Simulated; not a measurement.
**LiSi2S4: a trial structure relaxed**

Where does this trial cell of LiSi2S4 go when cell and atoms are let free?

Computed with an electronic-structure code (DFT PBE, scalar-relativistic, plane waves, PAW, unless a step's input says otherwise).

## Step 1: Starting point

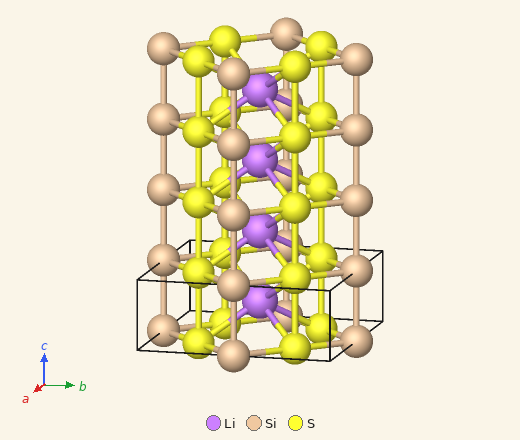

Start, viewed slightly off an axis; lithium purple, silicon light orange, sulfur yellow. 1×1×4 cells are drawn. Atoms on the faces are drawn again on the opposite ones.

Coordinates:

```cif
data_structure
_symmetry_space_group_name_H-M 'P 1'
_symmetry_Int_Tables_number 1
_cell_length_a 6.1102
_cell_length_b 6.1102
_cell_length_c 2.2000
_cell_angle_alpha 90.000
_cell_angle_beta 90.000
_cell_angle_gamma 90.000
_cell_volume 82.14
loop_
_atom_site_label
_atom_site_type_symbol
_atom_site_fract_x
_atom_site_fract_y
_atom_site_fract_z
_atom_site_occupancy
Li1 Li 0.50000 0.50000 0.50000 1
Si1 Si 0.00000 0.50000 0.00000 1
Si2 Si 0.50000 0.00000 0.00000 1
S1 S 0.75000 0.75000 0.00000 1
S2 S 0.25000 0.25000 0.00000 1
S3 S 0.25000 0.75000 0.00000 1
S4 S 0.75000 0.25000 0.00000 1
```

A structure generator made this guess: Li between sheets of the CuS2 type, stage 1 (P4/mmm, No. 123). Lengths come from tabulated atomic sizes and are only a guess.

## Step 2: Probe: one point on a coarse mesh

Contents of input.yaml:

```yaml
crystal:
  lattice:
    - [6.11022233, 0.0, 0.0]
    - [0.0, 6.11022233, 0.0]
    - [0.0, 0.0, 2.2]
  atoms:
    - { symbol: Li, position: [0.5, 0.5, 0.5] }
    - { symbol: Si, position: [0.0, 0.5, 0.0] }
    - { symbol: Si, position: [0.5, 0.0, 0.0] }
    - { symbol: S, position: [0.75, 0.75, 0.0] }
    - { symbol: S, position: [0.25, 0.25, 0.0] }
    - { symbol: S, position: [0.25, 0.75, 0.0] }
    - { symbol: S, position: [0.75, 0.25, 0.0] }
basis:
  ecutwfc: 420
kpoints:
  mp_grid: { grid: [4, 4, 8] }
hamiltonian:
  xc: pbe
scf:
  occupations: { method: gaussian, width: 0.1 }
  lower_state_search: "off"
output:
  forces: true
  stress: true
  eigenvalues: true
```

Run with:

```bash
dft run input.yaml --threads 1 --pin off --max-ram 2048MiB --backend cpu --events-out ev --progress --plain --runs-dir out
```

Standard output, cut to the lines that bear on the results:

```text
Warning: RAYON_NUM_THREADS=1 ignored (pool sized by the plan → 1); use --threads N
[...]
Pseudopotentials: kind: paw
Pseudopotential: Li, paw, valence charge 3, recommended cutoff 420 eV (normal), Li.paw
Pseudopotential: Si, paw, valence charge 4, recommended cutoff 420 eV (normal), Si.paw
Pseudopotential: S, paw, valence charge 6, recommended cutoff 420 eV (normal), S.paw
Functional definition: PBE
[...]
Crystal: 7 atoms, lattice volume = 82.137 Å³
Basis set: ecut = 420 eV, 1603 PW (Γ), exchange–correlation on 90×90×30 points (8 copies of the dense FFT grid, shifted against one another)
Bands: 25, of which v1, the nominal top of the filled ones, is band 18 counted from 1 (17 counted from 0)
Symmetry: 16 space group operations
[...]
E sigma→0 (E₀):  -5081.451553 eV
Entropy (-TS):   -0.007475 eV (-1.068 meV/atom)
Fermi energy:    13.038329 eV
[...]
--- Forces (eV/Å), atoms counted from 1 ---
  atom   1  Li     0.00000000    -0.00000000     0.00000000
  atom   2  Si    -0.00000000     0.00000000     0.00000000
  atom   3  Si    -0.00000000     0.00000000     0.00000000
  atom   4  S      0.26795695     0.26795695     0.00000000
  atom   5  S     -0.26795695    -0.26795695     0.00000000
  atom   6  S     -0.26795695     0.26795695     0.00000000
  atom   7  S      0.26795695    -0.26795695     0.00000000
[...]
--- Stress (GPa, compression-positive) ---
       56.412501       0.000000       0.000000
        0.000000      56.412501       0.000000
        0.000000       0.000000      69.050001
  P = ⅓ Tr σ = 60.6250 GPa (606.250 kbar)
--- Band table (eV; the first three rows and the last of 30) ---
[... band rows left out ...]
[...]
```

It took 5 s on 1 thread of Arm Neoverse V1, shared host; peak memory 0.34 GiB.

The probe gives pressure 60.6 GPa, largest force 0.38 eV/Å, gap on this mesh none (metal). A guess like this is first relaxed loosely on the coarse mesh.

(Continued in part 2 of 3.)
